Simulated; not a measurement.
# Charge state 0 of N_F in KAsF6 (R-3), part 2 of 2

Wanted: the geometry of N_F at charge 0 in KAsF6 (R-3), and the states that it brings. We take a cell of 64 host atoms with 1 F taken out and 1 N put in.

Plane-wave PAW DFT, PBEsol; relaxation and single points of a defect supercell.

So far: Set-up; Relaxation, PBEsol.

**3. Single point**

Level of this step: plane-wave PAW DFT, PBEsol; single point of a neutral defect supercell on the structure relaxed with PBEsol.

This run also reports how far each state near the gap is spread, and the spin density at the nuclei.

File q0_M2.point/input.yaml:

```yaml
crystal:
  checkpoint: "../q0_M2.relax.run"
  host: checkpoint
basis:
  ecutwfc: 420
  xc_grid: 2
hamiltonian:
  xc: pbesol
kpoints:
  mp_grid: { grid: [1, 1, 1], shift: [0.25, 0.25, 0.25] }
magnetization:
  spin_polarized: true
  initial_magnetization: 2
  spin_locking: { lock_magnetization: hard }
scf:
  occupations: { method: fermi_dirac, width: 0.01 }
  max_iter: 60
output:
  forces: true
  eigenvalues: true
  charged_corrections:
    epsilon: [1.98, 1.98, 2.03]
    static_epsilon: [8.0, 8.0, 5.61]
    defect_position: [0.384051, 0.361553, 0.53911]
  eigenstates: { localisation: true }
  populations: true
  efg: {}
  band_densities: [{ bands: [v1, v1] }, { bands: [c1, c1] }]
  write_density: true
  write_potential: true
  volumetric_format: npy
checkpoint:
  read: "../q0_M2.relax.run"
  write: "../q0_M2.point.run"
  compress: false
  write_wavefunctions: false
  write_every: 100000
```

Started as:

```bash
> dft run input.yaml --threads 4 --pin off --max-ram 6594MiB --backend cpu --events-out ev --progress --plain --runs-dir out
```

Numbers of over 12 decimals in the logs are rounded to 6 here.

Log:

```text
[...]
crystal.checkpoint: the structure is that of <dir>, a `relax` run, at its step 6: its result, under pbesol at a charge of 0 e; 64 atoms read, 0 with a starting moment; crystal.structure_sha256 for this input is
[...]
Crystal: 64 atoms, lattice volume = 929.417 Å³
Basis set: ecut = 420 eV, 18215 PW (Γ), exchange–correlation on 144×144×144 points (8 copies of the dense FFT grid, shifted against one another)
Bands: 328, of which v1, the nominal top of the filled ones, is band 263 counted from 1 (262 counted from 0)
Symmetry: 1 space group operations
[...]
k-points: 1
[...]
Stability of the state it starts from, as read at its close in the collinear treatment: not read negative (Ritz values of 1 − χ₀K, real part plus size of imaginary part, from 1.0 to 1.3, by its mixing steps under no symmetry); [...]
Starting moments: Σ|m| = 2 μB on 64 of 64 sites; this step starts from the density that it was given
[...]
iter 1 solved again at ethr=1.03e-11 eV; its pass at ethr=3.10e-3 eV (dr2=5.39e-8 eV) is discarded
[...]
SCF iter   2: F=-88650.621971 eV  HF=-88650.621971 eV  |F-HF|=3.13e-8  |Δ(HF+E_count)|=   1.80e-8  Δρ=9.39e-7 (↑9.00e-7 ↓9.39e-7)  dr2=2.64e-8  dr2_m=6.29e-10  M=2.000 μB ∫|m|=2.076 μB  ethr=1.03e-11  ⟨swp⟩=6.0  Hψ=2919  notcnv=0
SCF 1 converged in 2 iterations: F = -88650.621971 eV  dr2 = 2.64e-8
[...]
SCF converged after 2 iterations
Magnetization: 2.0000 μB (264.0000 up, 262.0000 down)
Absolute magnetization: 2.0759 μB (∫|ρ↑−ρ↓|, with the PAW one-centre terms)
[...]
Per-site moments (μB) at R_I (Å): [(0.0016233, 1.173357), (-8.119165668378778e-7, 0.721955), (-1.909656522925828e-6, 0.723087), [... 61 left out ...]
Free energy (F): -88650.621971 eV
[...]
Internal energy: -88650.621971 eV  (E = F + TS)
E sigma→0 (E₀):  -88650.621971 eV
Fermi energy:    2.905491 (↑ 3.823739, ↓ 2.905491) eV
[...]
--- Forces (eV/Å), atoms counted from 1 ---
  atom   1  K     -0.00082417    -0.00433356     0.00300228
  atom   2  As    -0.00025240     0.00051676     0.00024594
  [... 6 atoms left out ...]
  atom   9  K     -0.00017678     0.00291853     0.00157245
  [... 1 atom left out ...]
  atom  11  F     -0.00154125     0.00065887    -0.00186893
  [... 2 atoms left out ...]
  atom  14  N     -0.00006842     0.00261526     0.00491420
  [... 1 atom left out ...]
  atom  16  F     -0.00059222     0.00133975    -0.00009137
  [... 6 atoms left out ...]
  atom  23  F     -0.00104944     0.00085300     0.00021068
  [... 8 atoms left out ...]
  atom  32  F      0.00108238    -0.00089843    -0.00185788
  [... 4 atoms left out ...]
  atom  37  F      0.00055627     0.00171872    -0.00018567
  [... 5 atoms left out ...]
  atom  43  F     -0.00053817    -0.00024349    -0.00019681
  [... 14 atoms left out ...]
  atom  58  As     0.00219363    -0.00711329    -0.00727352
  [... 6 atoms left out ...]
  max |Σ_I F_I| component: 3.22e-5 eV/Å
--- PAW observables at the nuclei: V_zz in 10²¹ V/m², potentials from the cell's mean, atoms counted from 1 ---
  atom   1  K  V_zz =    +0.441650   η = 0.5789   by run symmetry: allowed
            electrostatic potential = -2063.622197 V   contact ρ = 34664.318482 e/Å³   contact ρ_s (e/Å³): all electrons +0.031083, valence +0.031895
  [... 14 lines on atoms farther from the defect left out ...]
  atom   9  K  V_zz =    -0.651696   η = 0.3668   by run symmetry: allowed
[...]
atom  11  F  V_zz =   +19.306830   η = 0.0678   by run symmetry: allowed
[...]
atom  14  N  V_zz =    -5.007988   η = 0.1181   by run symmetry: allowed
[...]
atom  16  F  V_zz =   +19.293420   η = 0.0734   by run symmetry: allowed
[...]
atom  23  F  V_zz =   +17.196791   η = 0.1226   by run symmetry: allowed
[...]
atom  32  F  V_zz =   +17.158163   η = 0.1132   by run symmetry: allowed
[...]
atom  37  F  V_zz =   +17.199999   η = 0.1158   by run symmetry: allowed
[...]
atom  43  F  V_zz =   +17.223486   η = 0.1133   by run symmetry: allowed
[...]
atom  58  As V_zz =   -10.442935   η = 0.0615   by run symmetry: allowed
[...]
--- Band table (eV) ---
[...]
--- Löwdin populations: 64 sites ---
  site symbol       q [e]    m [muB]
     0      K      8.1781     0.0013
     1     As     12.7717    -0.0000
  [... 6 atoms left out ...]
     8      K      8.1864    -0.0025
  [... 1 atom left out ...]
    10      F      7.4523     0.0066
  [... 2 atoms left out ...]
    13      N      5.2502     1.9337
  [... 1 atom left out ...]
    15      F      7.4518     0.0050
  [... 6 atoms left out ...]
    22      F      7.4688     0.0194
  [... 8 atoms left out ...]
    31      F      7.4711     0.0189
  [... 4 atoms left out ...]
    36      F      7.4701     0.0180
  [... 5 atoms left out ...]
    42      F      7.4697     0.0168
  [... 14 atoms left out ...]
    57     As     12.9221    -0.0304
  [... 6 atoms left out ...]
  spilling = 0.004941 (of n_electrons = 526.000000)
--- Band densities, each state counted as filled ---
  window                                       electrons  max residual (eV)  cut levels
  bands: [v1, v1]                    1.000000 + 1.000000             3.3e-5           0
  bands: [c1, c1]                    1.000000 + 1.000000             2.3e-5           0
```

Run time: 32 s. Hardware: 4 threads of Arm Neoverse V2, shared host; peak memory 3 GiB; 2.1 min of CPU time.

From eigenstates.tsv, first k-point; energies on the run's zero. The participation number counts the atoms that a state is spread over, of 64; bands count from 0.

| spin | band | energy (eV) | occupation | participation | largest share on | share |
| --- | --- | --- | --- | --- | --- | --- |
| down | 256 | 0.312 | 1.00 | 28.8 | F5 | 0.06 |
| down | 257 | 0.369 | 1.00 | 27.1 | F7 | 0.06 |
| down | 258 | 0.374 | 1.00 | 29.0 | F64 | 0.05 |
| down | 259 | 0.390 | 1.00 | 11.8 | F43 | 0.14 |
| down | 260 | 0.480 | 1.00 | 38.8 | F32 | 0.05 |
| down | 261 | 1.527 | 1.00 | 3.1 | N14 | 0.54 |
| down | 262 | 4.284 | 0.00 | 1.4 | N14 | 0.83 |
| down | 263 | 4.458 | 0.00 | 1.5 | N14 | 0.82 |
| down | 264 | 6.250 | 0.00 | 45.3 | As2 | 0.05 |
| down | 265 | 6.517 | 0.00 | 24.6 | As50 | 0.09 |
| down | 266 | 6.529 | 0.00 | 28.4 | As34 | 0.10 |
| up | 258 | 0.369 | 1.00 | 23.2 | F4 | 0.07 |
| up | 259 | 0.374 | 1.00 | 20.7 | F23 | 0.08 |
| up | 260 | 0.469 | 1.00 | 42.1 | F4 | 0.04 |
| up | 261 | 0.766 | 1.00 | 3.7 | N14 | 0.48 |
| up | 262 | 1.260 | 1.00 | 1.8 | N14 | 0.75 |
| up | 263 | 1.413 | 1.00 | 1.8 | N14 | 0.74 |
| up | 264 | 6.234 | 0.00 | 48.2 | As2 | 0.05 |
| up | 265 | 6.513 | 0.00 | 25.8 | As50 | 0.08 |
| up | 266 | 6.520 | 0.00 | 30.6 | As34 | 0.09 |
| up | 267 | 6.541 | 0.00 | 17.9 | As2 | 0.16 |
| up | 268 | 6.659 | 0.00 | 24.3 | As50 | 0.09 |

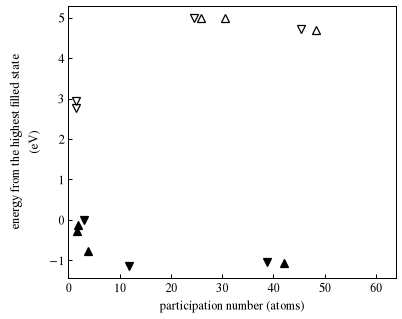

States next to the filling edge at the first k-point: energy against spread. Filled marks are occupied, open marks empty; triangles up and down are the spins.

Under PBEsol at one point at (¼, ¼, ¼), the highest filled state is spin down, spread over 3 of 64 atoms, and the lowest empty one, 2.76 eV above it, is spin down, spread over 1 of 64 atoms.

Valence electrons by atom (Löwdin), nearest atoms first, with the excess over far atoms of the same element, which can also hold differences between inequivalent host sites (the log counts sites from 0):

| atom | distance from the centre (Å) | electrons | excess |
| --- | --- | --- | --- |
| N14 | 0.26 | 5.250 | - |
| As58 | 1.79 | 12.922 | 0.151 |
| F37 | 2.39 | 7.470 | 0.016 |
| F23 | 2.44 | 7.469 | 0.014 |
| F43 | 2.64 | 7.470 | 0.015 |
| F32 | 2.68 | 7.471 | 0.017 |
| F11 | 2.90 | 7.452 | -0.002 |
| F16 | 2.95 | 7.452 | -0.003 |

The largest moments in the atoms' spheres: N14 1.33, F23 0.02, F32 0.02, F37 0.02, F43 0.02, As58 -0.01 μB.

Isotropic hyperfine couplings from the contact spin densities (Fermi contact term with core polarisation, no dipolar part), the largest:

| atom | isotope | distance from the centre (Å) | contact spin density (e/Å³) | A (MHz) |
| --- | --- | --- | --- | --- |
| As58 | 75As | 1.79 | -3.73 | -212.2 |
| F11 | 19F | 2.90 | 0.0940 | 29.3 |
| F23 | 19F | 2.44 | 0.0460 | 14.3 |
| F32 | 19F | 2.68 | 0.0395 | 12.3 |
| F45 | 19F | 3.27 | 0.0392 | 12.2 |
| F16 | 19F | 2.95 | 0.0367 | 11.4 |
| F37 | 19F | 2.39 | 0.0355 | 11.1 |
| F43 | 19F | 2.64 | 0.0321 | 10.0 |
| N14 | 14N | 0.26 | 0.221 | 5.3 |
| F4 | 19F | 3.21 | 0.00880 | 2.7 |

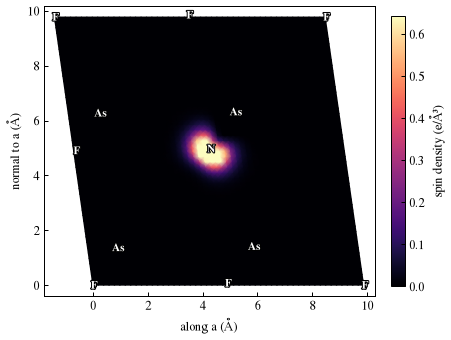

Spin density in the ab plane at fractional z = 0.538, through the centre, with atoms of As and N and F within 0.45 Å of it.

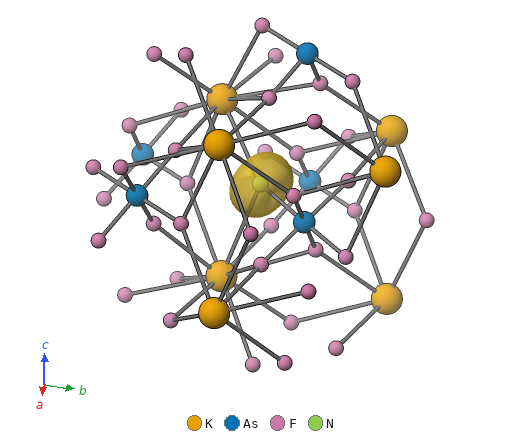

Surface of spin density = 0.13 e/Å³, which holds about 70 % of the integral of its size. Atoms within 5.5 Å of the centre are drawn.

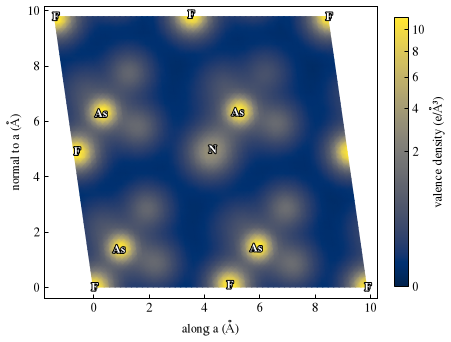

Valence density in the ab plane at fractional z = 0.538, through the centre, with atoms of As and N and F within 0.45 Å of it. It is the smooth field of the valence electrons, not physical close to the nuclei. The colour scale is stretched toward low values.

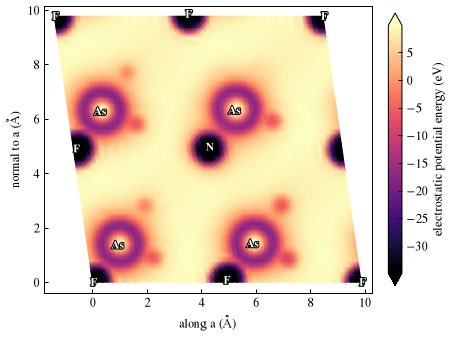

Electrostatic potential energy in the ab plane at fractional z = 0.538, through the centre, with atoms of As and N and F within 0.45 Å of it. With pseudopotentials it is smooth inside the atoms' cores, unlike the true potential.

From the caveats of place-levels on the PBEsol run of this state at one point at (¼, ¼, ¼), each cut to its opening words:

- charge 0 (2 μB): flagged: stability check not made

**4. Outcome**

| Quantity | Value |
| --- | --- |
| charge | 0 |
| total moment | 2.00 μB, locked in the input |
| energy gained in the first finished relaxation of this state as set up | 1.28 eV, from the randomly displaced start |
| largest displacement from the ideal sites | 0.26 Å |
| neighbours of N14 | As 1.88, F 2.59, F 2.60, F 2.60, F 2.61, F 2.81 Å |
| move of N14 off its site | 0.26 Å |
| highest filled state at the first k-point | spin down, spread over 3 of 64 atoms |
| lowest empty state at the first k-point | 2.76 eV above it, spin down, spread over 1 of 64 atoms |
| largest moment in an atom's sphere | 1.33 μB on N14 |
| largest contact hyperfine coupling | -212 MHz (75As, As58) |

At charge 0 the cell relaxes by 1.28 eV from its start (a figure that depends in part on that start) in its first finished relaxation; after the last one (PBEsol) atoms stand up to 0.26 Å from the ideal sites; at the first k-point the highest filled state is spread over 3 of 64 atoms and the lowest empty one lies 2.76 eV above it. place-levels (PBEsol) holds charge 0 at 2 μB (lowest) and 0 μB (1.46 eV over the lowest), and puts (0/−1) at 4.24 eV above the valence top, with a gap of 5.31 eV. The energy fell by 1.279 eV from the randomly displaced start; against the sites as typed, N14 ends farthest off, by 0.26 Å, once the mean shift is taken out. Keep in mind: one k-point off the zone centre stands for the whole zone; PBEsol makes the gap too small and tends to spread out bound carriers.

[Logs are printed without paths, hosts, clocks, repeated set-up lines and the standing remarks that a program may print on its own settings, such as how far it seeks lower states.]

[Hosts, paths, dates, database ids (printed as entryN), source tags and the programs' standing remarks are cut or masked in the printed files.]

[A defect's name tells the site on which it was built; relaxed atoms can leave that site.]

[For some hosts the program warned that the k-mesh of the response run may be too coarse for force constants and the static dielectric constant; such warnings are not shown here.]
